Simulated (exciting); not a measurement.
# ZrO2 (Cubic zirconia): the O K edge from the Bethe–Salpeter equation, part 3 of 3

Aim: the O K absorption edge of ZrO2 (Cubic zirconia) with the electron–hole interaction treated explicitly, and what each term of the kernel does.

exciting sodium; X-ray absorption, core-level Bethe-Salpeter equation, exchange and statically screened direct term, Tamm-Dancoff, all-electron LAPW+lo PBE.

So far. Step 6 (Exchange alone): Maxima (height): 0.9 eV (0.41), 4.7 eV (0.71), 11.6 eV (0.36), 13.4 eV (0.44) and 23.2 eV (0.49). The spectrum differs from the independent-particle run by 3 % r.m.s. Step 7 (Direct term alone): Maxima (height): -0.5 eV (0.84), 2.3 eV (1.03), 9.9 eV (0.45), 12.3 eV (0.41) and 22.1 eV (0.32); 1 lower ones aren't listed. Against the singlet run the r.m.s. difference is 4 %.

The database entry behind the starting cell differs from later determinations by our own check (about 0.5 % short), so it need not match the best structure at ambient conditions.

## 8. Local-field cutoff

Changed against the first singlet run: cutoff of the screened term (bohr⁻¹) from 3 to 4.

The input, input.xml:

```
<input>
  <title>ZrO2</title>
  <structure speciespath="." autormt="false" epslat="1.0e-5">
    <crystal>
      <basevect>0.0000000000 4.7904557250 4.7904557250</basevect>
      <basevect>4.7904557250 0.0000000000 4.7904557250</basevect>
      <basevect>4.7904557250 4.7904557250 0.0000000000</basevect>
    </crystal>
    <species speciesfile="Zr.xml" rmt="2.240">
      <atom coord="0.0000000000 0.0000000000 0.0000000000"/>
    </species>
    <species speciesfile="O.xml" rmt="1.784">
      <atom coord="0.7500000000 0.7500000000 0.7500000000"/>
      <atom coord="0.2500000000 0.2500000000 0.2500000000"/>
    </species>
  </structure>
  <groundstate do="skip" xctype="GGA_PBE" ngridk="5 5 5" rgkmax="7" gmaxvr="14" nempty="8" swidth="0.001" maxscl="100" epsengy="1e-5"/>
  <xs xstype="BSE" ngridk="5 5 5" ngridq="5 5 5" vkloff="0.097 0.273 0.493" rgkmax="7" nempty="23" gqmax="4" lmaxapwwf="5" lmaxemat="2" broad="0.01654" tevout="true">
    <energywindow intv="18.206 19.823" points="439"/>
    <screening screentype="full" nempty="39"/>
    <BSE xas="true" xasspecies="2" xasatom="1" xasedge="K" bsetype="singlet" nstlxas="1 19"/>
    <qpointset>
      <qpoint>0 0 0</qpoint>
    </qpointset>
    <plan>
      <doonly task="xsgeneigvec"/>
      <doonly task="screen"/>
      <doonly task="scrcoulint"/>
    </plan>
  </xs>
</input>
```

The input, input.xml for the exchange start (cutoff and plan only):

```
  gqmax="3"
  <plan>
    <doonly task="exccoulint"/>
  </plan>
```

The input, input.xml for the last start (plan only):

```
  <plan>
    <doonly task="bse"/>
  </plan>
```

Launch:

```bash
$ OMP_NUM_THREADS=1 mpirun -n 4 exciting
$ OMP_NUM_THREADS=1 mpirun -n 4 exciting
$ OMP_NUM_THREADS=4 exciting
```

Numbers of over 12 decimals in the logs are rounded to 6 here.

Output:

```text
| EXCITING SODIUM started for task xsgeneigvec ( 301)                          =
One-shot GS runs for BSE calculations
One-shot GS runs for k+qmt/2 grids
Info(xsgeneigvec): Generating eigenvectors for Q-point      1
Info(xsgeneigvec): Generation of eigenvectors finished
| EXCITING SODIUM started for task screen ( 430)                               =
Info(screenlauncher): Calculating screening for unshifted q-grid.
Info(screenlauncher): Number of q points:      10
Info(screenlauncher): lowest (partially)  unoccupied state:     13
[...]
Info(setup_bse_block): Setting up RR part of hamiltonian
Info(setup_bse_block): Singlet spin state
Info(bse): Diagonalizing RR Hamiltonian (TDA)
Info(bse): Invoking Lapack routine ZHEEVR
      4750 eigen solutions found in the interval:
         i1=       1 i2=    4750
Info(bse): Writing excition energies and oscillator strengths to text file.
Info(makespectrum_dist): Making spectrum using formula for coupling with time reversed AR basis.
Info(makespectrum_dist): Using formalism for vanishing momentum transfer.
Info(writederived): Writing quantities derived from the macroscopic dielectric function.
Info(bselauncher): Spectrum finished for iqmt=  1
Info(bselauncher): All done for BSE type singlet
```

Elapsed: 16 min, on 4 MPI ranks of Arm Neoverse V1, shared host.

Against the singlet run the r.m.s. difference is 6 %. The highest maximum lies at 2.3 eV (1.07), against 2.4 eV (1.00). The kernels miss the short-range part of the Coulomb interaction, its components above their cutoff.

| E (eV) | first run | this run |
| --- | --- | --- |
| -4.0 | 0.02 | 0.03 |
| -3.0 | 0.04 | 0.04 |
| -2.0 | 0.09 | 0.09 |
| -1.0 | 0.38 | 0.43 |
| 0.0 | 0.48 | 0.49 |
| 1.0 | 0.26 | 0.28 |
| 2.0 | 0.72 | 0.81 |
| 3.0 | 0.83 | 0.83 |
| 4.0 | 0.44 | 0.43 |
| 5.0 | 0.27 | 0.27 |
| 6.0 | 0.27 | 0.26 |
| 7.0 | 0.18 | 0.18 |
| 8.0 | 0.13 | 0.13 |
| 9.0 | 0.16 | 0.17 |
| 10.0 | 0.45 | 0.46 |
| 11.0 | 0.35 | 0.34 |
| 12.0 | 0.38 | 0.38 |
| 13.0 | 0.34 | 0.32 |
| 14.0 | 0.25 | 0.24 |
| 15.0 | 0.25 | 0.24 |
| 16.0 | 0.22 | 0.21 |
| 17.0 | 0.17 | 0.17 |
| 18.0 | 0.13 | 0.12 |
| 19.0 | 0.16 | 0.15 |
| 20.0 | 0.21 | 0.21 |
| 21.0 | 0.28 | 0.27 |
| 22.0 | 0.33 | 0.31 |
| 23.0 | 0.23 | 0.20 |
| 24.0 | 0.15 | 0.13 |

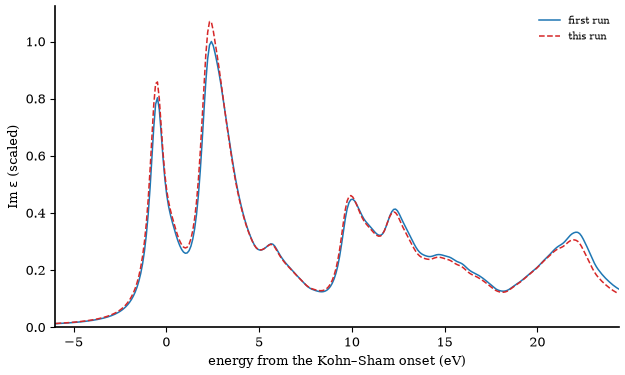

This run beside the first singlet run.

## 9. From independent particles to the full kernel

| level | curve passes 0.15 (eV) | highest maximum (eV) | its height |
| --- | --- | --- | --- |
| IP | 0.1 | 4.6 | 0.72 |
| RPA | 0.1 | 4.7 | 0.71 |
| direct only | -1.6 | 2.3 | 1.03 |
| singlet | -1.5 | 2.4 | 1.00 |

| E (eV) | IP | RPA | direct only | singlet |
| --- | --- | --- | --- | --- |
| -4.0 | 0.01 | 0.01 | 0.02 | 0.02 |
| -3.0 | 0.01 | 0.01 | 0.04 | 0.04 |
| -2.0 | 0.02 | 0.02 | 0.09 | 0.09 |
| -1.0 | 0.04 | 0.04 | 0.42 | 0.38 |
| 0.0 | 0.13 | 0.12 | 0.48 | 0.48 |
| 1.0 | 0.41 | 0.40 | 0.27 | 0.26 |
| 2.0 | 0.14 | 0.14 | 0.78 | 0.72 |
| 3.0 | 0.26 | 0.25 | 0.81 | 0.83 |
| 4.0 | 0.60 | 0.57 | 0.42 | 0.44 |
| 5.0 | 0.68 | 0.68 | 0.27 | 0.27 |
| 6.0 | 0.40 | 0.41 | 0.26 | 0.27 |
| 7.0 | 0.30 | 0.30 | 0.18 | 0.18 |
| 8.0 | 0.20 | 0.20 | 0.13 | 0.13 |
| 9.0 | 0.12 | 0.12 | 0.17 | 0.16 |
| 10.0 | 0.15 | 0.14 | 0.45 | 0.45 |
| 11.0 | 0.33 | 0.32 | 0.35 | 0.35 |
| 12.0 | 0.32 | 0.32 | 0.38 | 0.38 |
| 13.0 | 0.43 | 0.43 | 0.33 | 0.34 |
| 14.0 | 0.40 | 0.40 | 0.24 | 0.25 |
| 15.0 | 0.33 | 0.33 | 0.24 | 0.25 |
| 16.0 | 0.31 | 0.32 | 0.21 | 0.22 |
| 17.0 | 0.29 | 0.30 | 0.17 | 0.17 |
| 18.0 | 0.24 | 0.24 | 0.13 | 0.13 |
| 19.0 | 0.17 | 0.17 | 0.15 | 0.16 |
| 20.0 | 0.19 | 0.19 | 0.21 | 0.21 |
| 21.0 | 0.23 | 0.23 | 0.27 | 0.28 |
| 22.0 | 0.31 | 0.31 | 0.32 | 0.33 |
| 23.0 | 0.48 | 0.48 | 0.22 | 0.23 |
| 24.0 | 0.36 | 0.38 | 0.15 | 0.15 |

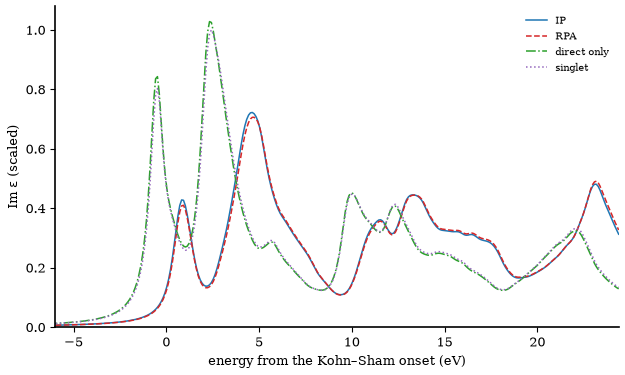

The spectrum at each level.

## 10. What came out

```json
{
 "absorber and edge": "O K, atom 2",
 "surroundings": "4 Zr at 2.20 Å (tetrahedral, site symmetry -43m)",
 "first bright state": "-0.51 eV from the Kohn–Sham onset, on this mesh",
 "highest maximum": "2.4 eV",
 "cost of the BSE run": "12 min on 4 MPI ranks of Arm Neoverse V1, shared host; the last task ran on as many threads"
}
```

**Reading.** Is a core exciton bound? Yes on this mesh: the first bright state (over 5 % of the brightest) lies at -0.51 eV from the Kohn–Sham onset and at -0.60 eV from the lowest bare transition of its own mesh. Changing the cutoff of the screened term (bohr⁻¹) from 3 to 4 alters the spectrum by 6 % r.m.s. Exchange alone changes the independent-particle spectrum by 3 % r.m.s. Leaving exchange out of the full kernel changes the spectrum by 4 % r.m.s. With 125 k points the binding energies are rough. The kernel cutoff is low for a compact core orbital, so the effect of exchange is a lower bound. The zero comes from the unshifted 5×5×5 ground-state mesh; it is exact only where the band minimum lies on that mesh. The Kohn–Sham onset, 507 eV, is no photon energy: the scale needs a rigid shift. Bands and screening come from semilocal DFT, whose small gap overscreens. Vibrations and energy-dependent lifetimes are left out. The structure is a published determination, not relaxed.

[Banner, clock and machine lines of the logs are left out without a mark of their own.]

[Logs are printed without paths, hosts, clocks, repeated set-up lines and the standing remarks that a program may print on its own settings, such as how far it seeks lower states.]

[Hosts, paths, dates, database ids (printed as entryN), source tags and the programs' standing remarks are cut or masked in the printed files.]
